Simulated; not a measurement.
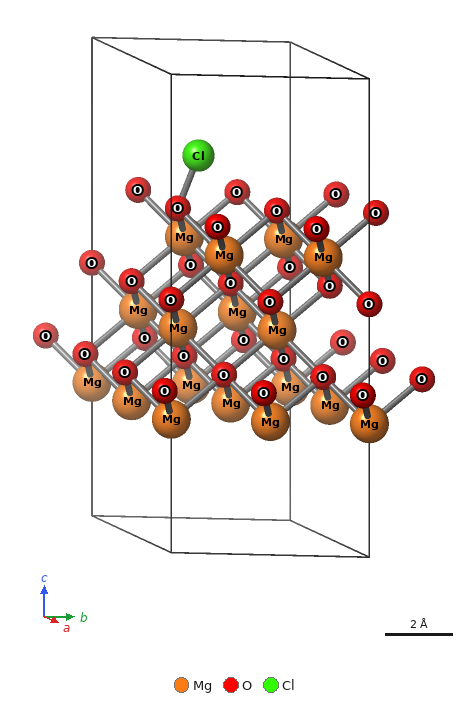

*The structure as given in the input (ball-and-stick view of the cell of the calculation, with the vacuum cut short, seen slightly off an axis; bonded neighbours outside the cell are drawn too). An atom can appear more than once, as a periodic image.*

# Run report: Mg12ClO12, geometry relaxation (part 1 of 3)

- system: Mg12ClO12 (slab, 25 atoms in the cell)
- method: DFT PBE-D3(BJ), scalar-relativistic, plane waves, PAW, PAW set soft_1, spin-polarised

The structure derives from an entry of the Crystallography Open Database. The input holds or restrains some coordinates. It belongs to a series of runs on one base structure; here: start relaxed. Figures and captions count atoms from 1; the log counts them from 0 in places.

### Output
```
Engine: dft, aarch64-unknown-linux-gnu
Pseudopotentials: kind: paw
Pseudopotential: Mg, paw, valence charge 10, recommended cutoff 420 eV (normal), [file]
Pseudopotential: O, paw, valence charge 6, recommended cutoff 420 eV (normal), [file]
Pseudopotential: Cl, paw, valence charge 7, recommended cutoff 420 eV (normal), [file]
Functional definition: PBE
  parameter kappa = 0.804
  parameter beta = 0.06672455060314922
  exchange = pbe_x(kappa = kappa, mu = beta*pi^2/3)
  correlation = pbe_c(beta = beta)
Crystal: 25 atoms, lattice volume = 598.066 Å³
Basis set: ecut = 420 eV, 11625 PW (Γ), exchange–correlation on 90×90×256 points (8 copies of the dense FFT grid, shifted against one another)
Bands: 125, of which v1, the nominal top of the filled ones, is band 100 counted from 1 (99 counted from 0)
Symmetry: 1 space group operations
Space group: P1 (ITA 1), of the structure as read, at distance tolerance 8.4e-5 Å
Magnetic group: BNS 1.1 (UNI 1), of the structure as read, at distance tolerance 8.4e-5 Å
k-points: 4
Non-local potential: Mg, projectors of the file, l = 0: 3, l = 1: 2, l = 2: 1
Non-local potential: O, projectors of the file, l = 0: 2, l = 1: 2, l = 2: 1
Non-local potential: Cl, projectors of the file, l = 0: 2, l = 1: 2, l = 2: 1
PAW form: soft (Blöchl's): semilocal exchange-correlation on the pseudo side does not see the compensation charge
PAW one-centre angular grid: Mg, 110 points (default); XC on 64 Gauss nodes
PAW one-centre angular grid: O, 110 points (default); XC on 64 Gauss nodes
PAW one-centre angular grid: Cl, 110 points (default); XC on 64 Gauss nodes
Initial density: superposition of atomic densities (neutral atoms: chi_scale 0, normalization atom)
Starting moments: Σ|m| = 1 μB on 1 of 25 sites
Initial wavefunctions: pseudopotential atomic-orbital guess
Functional: x = pbe(κ = 0.804, μ = 0.2195149727645171), c = pbe(β = 0.06672455060314922)
SCF iter   1: F=—  HF=-31023.419219 eV  |F-HF|=—  |Δ(HF+E_count)|=         —  Δρ=5.64e-2 (↑5.64e-2 ↓5.61e-2)  dr2=1.78e2  dr2_m=2.41e-1  M=0.001 μB ∫|m|=0.120 μB  β_m=0.30  ethr=3.10e-3  ⟨swp⟩=8.5  Hψ=4504  notcnv=0  defer=102
preconditioner: auto → Resta (q_TF=auto, 2.271 Å⁻¹)  ε∞=2.0  [insulator: Δε(μ)=1.361 eV  Ē_g=15.419 eV  σ=0.020 eV  W_gap=0.83  n_scr=108 (ndim 8)  ℏωp=15.4 eV  f_vac=0.484  D(μ)=20.83/eV (n_scr^D=176)  ε∞_Penn≈2.0  vacuum switching on, ρ_ref=1.7e-2 e/Å³]
spin=Collinear: Resta preconditioning applied to the charge; magnetization (m = ρ↑ − ρ↓) channel mixes plain (no charge-response kernel on spin).
SCF iter   2: F=—  HF=-31027.255939 eV  |F-HF|=—  |Δ(HF+E_count)|=    3.84e0  Δρ=8.46e-2 (↑8.46e-2 ↓8.22e-2)  dr2=1.71e3  dr2_m=4.28e-2  M=0.335 μB ∫|m|=0.794 μB  β_m=0.30  ethr=3.10e-3  ⟨swp⟩=4.0  Hψ=2012  notcnv=0  defer=154
preconditioner: auto → LDOS  [metal: Δε(μ)=0.006 eV  Ē_g=11.083 eV  σ=0.020 eV  W_gap=0.08  n_scr=108 (ndim 8)  ℏωp=14.8 eV  f_vac=0.492  D(μ)=21.48/eV (n_scr^D=176)]
spin=Collinear: LDOS preconditioning applied to the charge; magnetization (m = ρ↑ − ρ↓) channel mixes plain (no charge-response kernel on spin).
SCF iter   3: F=—  HF=-31002.412427 eV  |F-HF|=—  |Δ(HF+E_count)|=    2.48e1  Δρ=3.57e-2 (↑3.23e-2 ↓3.57e-2)  dr2=5.62e1  dr2_m=4.78e-1  M=1.980 μB ∫|m|=2.005 μB  β_m=1.00  ethr=3.10e-3  ⟨swp⟩=3.8  Hψ=1758  notcnv=0  defer=122
SCF iter   4: F=—  HF=-30996.257267 eV  |F-HF|=—  |Δ(HF+E_count)|=    6.16e0  Δρ=3.05e-2 (↑2.61e-2 ↓3.05e-2)  dr2=2.88e1  dr2_m=8.03e-1  M=0.146 μB ∫|m|=0.473 μB  β_m=0.30  ethr=3.10e-3  ⟨swp⟩=3.0  Hψ=1636  notcnv=0  defer=148
SCF iter   5: F=—  HF=-30995.493120 eV  |F-HF|=—  |Δ(HF+E_count)|=   7.64e-1  Δρ=1.84e-2 (↑1.53e-2 ↓1.84e-2)  dr2=5.90e0  dr2_m=4.37e-1  M=0.005 μB ∫|m|=0.181 μB  β_m=0.30  ethr=3.10e-3  ⟨swp⟩=3.2  Hψ=1253  notcnv=0  defer=128
SCF iter   6: F=—  HF=-30994.622070 eV  |F-HF|=—  |Δ(HF+E_count)|=   8.71e-1  Δρ=9.96e-3 (↑8.28e-3 ↓9.96e-3)  dr2=1.69e0  dr2_m=1.70e-1  M=0.295 μB ∫|m|=0.409 μB  β_m=0.30  ethr=2.97e-3  ⟨swp⟩=2.1  Hψ=1272  notcnv=0  defer=136
SCF iter   7: F=—  HF=-30994.565286 eV  |F-HF|=—  |Δ(HF+E_count)|=   5.68e-2  Δρ=5.65e-3 (↑5.58e-3 ↓5.65e-3)  dr2=6.43e-1  dr2_m=6.00e-2  M=0.561 μB ∫|m|=0.716 μB  β_m=0.30  ethr=8.50e-4  ⟨swp⟩=2.0  Hψ=1211  notcnv=0  defer=136
SCF iter   8: F=—  HF=-30994.599463 eV  |F-HF|=—  |Δ(HF+E_count)|=   3.42e-2  Δρ=5.99e-3 (↑4.79e-3 ↓5.99e-3)  dr2=5.41e-1  dr2_m=7.55e-2  M=0.077 μB ∫|m|=0.375 μB  β_m=0.30  ethr=3.23e-4  ⟨swp⟩=2.5  Hψ=990  notcnv=0  defer=136
SCF iter   9: F=—  HF=-30994.622199 eV  |F-HF|=—  |Δ(HF+E_count)|=   2.27e-2  Δρ=6.00e-3 (↑4.38e-3 ↓6.00e-3)  dr2=6.23e-1  dr2_m=4.20e-2  M=0.606 μB ∫|m|=0.962 μB  β_m=1.00  ethr=2.72e-4  ⟨swp⟩=2.0  Hψ=1144  notcnv=0  defer=136
SCF iter  10: F=—  HF=-30994.621213 eV  |F-HF|=—  |Δ(HF+E_count)|=   9.86e-4  Δρ=3.83e-3 (↑2.95e-3 ↓3.83e-3)  dr2=1.64e-1  dr2_m=4.13e-2  M=0.151 μB ∫|m|=0.794 μB  β_m=0.30  ethr=2.72e-4  ⟨swp⟩=2.0  Hψ=1215  notcnv=0  defer=136
SCF iter  11: F=—  HF=-30994.637995 eV  |F-HF|=—  |Δ(HF+E_count)|=   1.68e-2  Δρ=3.70e-3 (↑3.12e-3 ↓3.70e-3)  dr2=1.90e-1  dr2_m=3.62e-2  M=0.064 μB ∫|m|=0.808 μB  β_m=0.30  ethr=8.24e-5  ⟨swp⟩=2.0  Hψ=1105  notcnv=0  defer=136
Mixer restart at iter 11: flushing history
spin-set hold released at iteration 11 (site moments contracting): the magnetisation degrees of freedom join the quasi-Newton model from the next iteration; the mixer history was flushed
SCF iter  12: F=—  HF=-30994.646180 eV  |F-HF|=—  |Δ(HF+E_count)|=   8.19e-3  Δρ=3.09e-3 (↑2.67e-3 ↓3.09e-3)  dr2=1.32e-1  dr2_m=2.84e-2  M=0.042 μB ∫|m|=0.891 μB  β_m=0.50  ethr=8.24e-5  ⟨swp⟩=2.0  Hψ=882  notcnv=0  defer=136
SCF iter  13: F=—  HF=-30994.673522 eV  |F-HF|=—  |Δ(HF+E_count)|=   2.73e-2  Δρ=1.82e-3 (↑1.75e-3 ↓1.82e-3)  dr2=1.96e-2  dr2_m=1.48e-2  M=0.001 μB ∫|m|=1.187 μB  β_m=0.82  ethr=6.65e-5  ⟨swp⟩=2.2  Hψ=1262  notcnv=0  defer=136
SCF iter  14: F=—  HF=-30994.694066 eV  |F-HF|=—  |Δ(HF+E_count)|=   2.05e-2  Δρ=2.05e-3 (↑5.75e-4 ↓2.05e-3)  dr2=4.22e-2  dr2_m=5.85e-3  M=-0.001 μB ∫|m|=1.440 μB  β_m=0.82  ethr=9.83e-6  ⟨swp⟩=3.0  Hψ=1337  notcnv=0  defer=136
SCF iter  15: F=—  HF=-30994.692586 eV  |F-HF|=—  |Δ(HF+E_count)|=   1.48e-3  Δρ=1.23e-3 (↑4.94e-4 ↓1.23e-3)  dr2=1.75e-2  dr2_m=2.38e-3  M=-0.001 μB ∫|m|=1.430 μB  β_m=0.91  ethr=9.83e-6  ⟨swp⟩=1.9  Hψ=1345  notcnv=0  defer=136
SCF iter  16: F=—  HF=-30994.694287 eV  |F-HF|=—  |Δ(HF+E_count)|=   1.70e-3  Δρ=7.79e-4 (↑7.79e-4 ↓7.09e-4)  dr2=1.07e-2  dr2_m=4.88e-4  M=-0.002 μB ∫|m|=1.452 μB  β_m=0.74  ethr=8.78e-6  ⟨swp⟩=2.1  Hψ=1345  notcnv=0  defer=136
SCF iter  17: F=—  HF=-30994.692918 eV  |F-HF|=—  |Δ(HF+E_count)|=   1.37e-3  Δρ=5.26e-4 (↑3.25e-4 ↓5.26e-4)  dr2=2.03e-3  dr2_m=7.19e-4  M=-0.002 μB ∫|m|=1.432 μB  β_m=0.87  ethr=5.37e-6  ⟨swp⟩=2.0  Hψ=1342  notcnv=0  defer=136
SCF iter  18: F=—  HF=-30994.693228 eV  |F-HF|=—  |Δ(HF+E_count)|=   3.10e-4  Δρ=4.19e-4 (↑1.61e-4 ↓4.19e-4)  dr2=2.28e-3  dr2_m=2.63e-4  M=-0.001 μB ∫|m|=1.418 μB  β_m=0.93  ethr=1.02e-6  ⟨swp⟩=2.0  Hψ=1266  notcnv=0  defer=136
SCF iter  19: F=—  HF=-30994.693176 eV  |F-HF|=—  |Δ(HF+E_count)|=   5.21e-5  Δρ=1.20e-4 (↑1.20e-4 ↓9.10e-5)  dr2=7.49e-4  dr2_m=1.47e-5  M=-0.001 μB ∫|m|=1.429 μB  β_m=0.97  ethr=1.02e-6  ⟨swp⟩=2.0  Hψ=1133  notcnv=0  defer=136
SCF iter  20: F=—  HF=-30994.693136 eV  |F-HF|=—  |Δ(HF+E_count)|=   3.97e-5  Δρ=9.53e-5 (↑8.76e-5 ↓9.53e-5)  dr2=4.82e-4  dr2_m=8.59e-6  M=-0.001 μB ∫|m|=1.431 μB  β_m=0.91  ethr=3.76e-7  ⟨swp⟩=2.0  Hψ=1217  notcnv=0  defer=136
SCF iter  21: F=—  HF=-30994.693104 eV  |F-HF|=—  |Δ(HF+E_count)|=   3.22e-5  Δρ=8.63e-5 (↑6.88e-5 ↓8.63e-5)  dr2=3.74e-4  dr2_m=5.52e-6  M=-0.001 μB ∫|m|=1.430 μB  β_m=0.82  ethr=2.42e-7  ⟨swp⟩=2.1  Hψ=1194  notcnv=0  defer=136
SCF iter  22: F=—  HF=-30994.693048 eV  |F-HF|=—  |Δ(HF+E_count)|=   5.55e-5  Δρ=6.99e-5 (↑5.05e-5 ↓6.99e-5)  dr2=2.24e-4  dr2_m=3.39e-6  M=-0.001 μB ∫|m|=1.430 μB  β_m=0.80  ethr=1.88e-7  ⟨swp⟩=2.6  Hψ=1224  notcnv=0  defer=136
SCF iter  23: F=—  HF=-30994.693013 eV  |F-HF|=—  |Δ(HF+E_count)|=   3.52e-5  Δρ=4.68e-5 (↑4.68e-5 ↓3.86e-5)  dr2=1.03e-4  dr2_m=2.77e-6  M=-0.001 μB ∫|m|=1.428 μB  β_m=0.80  ethr=1.13e-7  ⟨swp⟩=2.0  Hψ=1184  notcnv=0  defer=136
iter 24 did not close the SCF: its close was put off for a magnetic moment that had not settled (scf_convergence_deferred on its scf_iter line)
SCF iter  24: F=-30994.692971 eV  HF=-30994.693005 eV  |F-HF|=3.40e-5  |Δ(HF+E_count)|=   8.12e-6  Δρ=4.82e-5 (↑3.12e-5 ↓4.82e-5)  dr2=4.16e-5  dr2_m=5.37e-6  M=-0.001 μB ∫|m|=1.428 μB  β_m=0.90  ethr=5.03e-8  ⟨swp⟩=3.0  Hψ=2815  notcnv=0
[...]
  greatest PAW one-centre occupation: 1.000 electrons in one spin orbital (limit 2), on the Mg atom at site 10 (counted from 0), in its partial waves of l = 0
relax step   1: F+E_penalty+E_count = -30994.69299517 eV  Δ(F+E_penalty+E_count) = +0.000e0 eV  max|allowed force component| = 2.307e0 eV/Å  Δτ_max = 0.0000 Å  (27 SCF iters, dr2 threshold 1.00e-4 eV, accepted)
Initial density: handed on by an earlier stage of this run
Starting moments: Σ|m| = 1 μB on 1 of 25 sites; this step starts from the density that it was given
Initial wavefunctions: those handed on with the density
preconditioner: auto → Resta (q_TF=auto, 2.271 Å⁻¹)  ε∞=2.5  [insulator: Δε(μ)=0.052 eV  Ē_g=12.627 eV  σ=0.020 eV  W_gap=0.57  n_scr=108 (ndim 8)  ℏωp=15.4 eV  f_vac=0.487  D(μ)=7.09/eV (n_scr^D=38)  ε∞_Penn≈2.5  vacuum switching on, ρ_ref=1.2e-2 e/Å³]
spin=Collinear: Resta preconditioning applied to the charge; magnetization (m = ρ↑ − ρ↓) channel mixes plain (no charge-response kernel on spin).
preconditioner: auto → LDOS  [metal: Δε(μ)=0.020 eV  Ē_g=12.636 eV  σ=0.020 eV  W_gap=0.25  n_scr=108 (ndim 8)  ℏωp=15.4 eV  f_vac=0.487  D(μ)=18.29/eV (n_scr^D=134)]
spin=Collinear: LDOS preconditioning applied to the charge; magnetization (m = ρ↑ − ρ↓) channel mixes plain (no charge-response kernel on spin).
  greatest PAW one-centre occupation: 1.000 electrons in one spin orbital (limit 2), on the Mg atom at site 20 (counted from 0), in its partial waves of l = 0
relax step   2: F+E_penalty+E_count = -30995.61250139 eV  Δ(F+E_penalty+E_count) = -9.195e-1 eV  max|allowed force component| = 1.429e0 eV/Å  Δτ_max = 0.1639 Å  (29 SCF iters, dr2 threshold 1.00e-4 eV, accepted)
preconditioner: auto → LDOS  [metal: Δε(μ)=0.029 eV  Ē_g=12.903 eV  σ=0.020 eV  W_gap=0.35  n_scr=108 (ndim 8)  ℏωp=15.4 eV  f_vac=0.490  D(μ)=13.50/eV (n_scr^D=66)]
spin=Collinear: LDOS preconditioning applied to the charge; magnetization (m = ρ↑ − ρ↓) channel mixes plain (no charge-response kernel on spin).
relax step   3: F+E_penalty+E_count = -30996.36735539 eV  Δ(F+E_penalty+E_count) = -7.549e-1 eV  max|allowed force component| = 5.060e-1 eV/Å  Δτ_max = 0.1096 Å  (36 SCF iters, dr2 threshold 1.00e-4 eV, accepted)
preconditioner: auto → LDOS  [metal: Δε(μ)=0.046 eV  Ē_g=12.890 eV  σ=0.020 eV  W_gap=0.46  n_scr=108 (ndim 8)  ℏωp=15.4 eV  f_vac=0.490  D(μ)=20.65/eV (n_scr^D=164)]
spin=Collinear: LDOS preconditioning applied to the charge; magnetization (m = ρ↑ − ρ↓) channel mixes plain (no charge-response kernel on spin).
preconditioner: auto → Resta (q_TF=auto, 2.271 Å⁻¹)  ε∞=2.4  [insulator: Δε(μ)=0.061 eV  Ē_g=12.883 eV  σ=0.020 eV  W_gap=0.60  n_scr=108 (ndim 8)  ℏωp=15.4 eV  f_vac=0.490  D(μ)=14.70/eV (n_scr^D=84)  ε∞_Penn≈2.4  vacuum switching on, ρ_ref=1.2e-2 e/Å³]
spin=Collinear: Resta preconditioning applied to the charge; magnetization (m = ρ↑ − ρ↓) channel mixes plain (no charge-response kernel on spin).
relax step   4: F+E_penalty+E_count = -30996.44665323 eV  Δ(F+E_penalty+E_count) = -7.930e-2 eV  max|allowed force component| = 3.369e-1 eV/Å  Δτ_max = 0.2000 Å  (24 SCF iters, dr2 threshold 3.21e-5 eV, accepted)
preconditioner: auto → LDOS  [metal: Δε(μ)=0.024 eV  Ē_g=12.772 eV  σ=0.020 eV  W_gap=0.27  n_scr=108 (ndim 8)  ℏωp=15.4 eV  f_vac=0.488  D(μ)=19.19/eV (n_scr^D=134)]
spin=Collinear: LDOS preconditioning applied to the charge; magnetization (m = ρ↑ − ρ↓) channel mixes plain (no charge-response kernel on spin).
relax step   5: F+E_penalty+E_count = -30996.46616433 eV  Δ(F+E_penalty+E_count) = -1.951e-2 eV  max|allowed force component| = 1.246e-1 eV/Å  Δτ_max = 0.1171 Å  (27 SCF iters, dr2 threshold 1.42e-5 eV, accepted)
preconditioner: auto → LDOS  [metal: Δε(μ)=0.015 eV  Ē_g=12.788 eV  σ=0.020 eV  W_gap=0.18  n_scr=108 (ndim 8)  ℏωp=15.4 eV  f_vac=0.489  D(μ)=19.20/eV (n_scr^D=134)]
spin=Collinear: LDOS preconditioning applied to the charge; magnetization (m = ρ↑ − ρ↓) channel mixes plain (no charge-response kernel on spin).
relax step   6: F+E_penalty+E_count = -30996.47267670 eV  Δ(F+E_penalty+E_count) = -6.512e-3 eV  max|allowed force component| = 9.226e-2 eV/Å  Δτ_max = 0.0602 Å  (35 SCF iters, accepted)
preconditioner: auto → LDOS  [metal: Δε(μ)=0.007 eV  Ē_g=12.769 eV  σ=0.020 eV  W_gap=0.08  n_scr=108 (ndim 8)  ℏωp=15.4 eV  f_vac=0.489  D(μ)=17.54/eV (n_scr^D=110)]
spin=Collinear: LDOS preconditioning applied to the charge; magnetization (m = ρ↑ − ρ↓) channel mixes plain (no charge-response kernel on spin).
```

Timing: the PBE-D3(BJ) relaxation behind this (25 atoms in its input) took 5.1 min (wall time) on 4 threads of Arm Neoverse V1, with a peak memory of 1.7 GiB. Launch command: `dft run input.yaml --threads 4 --pin off --max-ram 10240MiB --backend cpu --events-out ev --progress --plain --runs-dir out`. The host was shared, so the time is rough. The program was a development build.
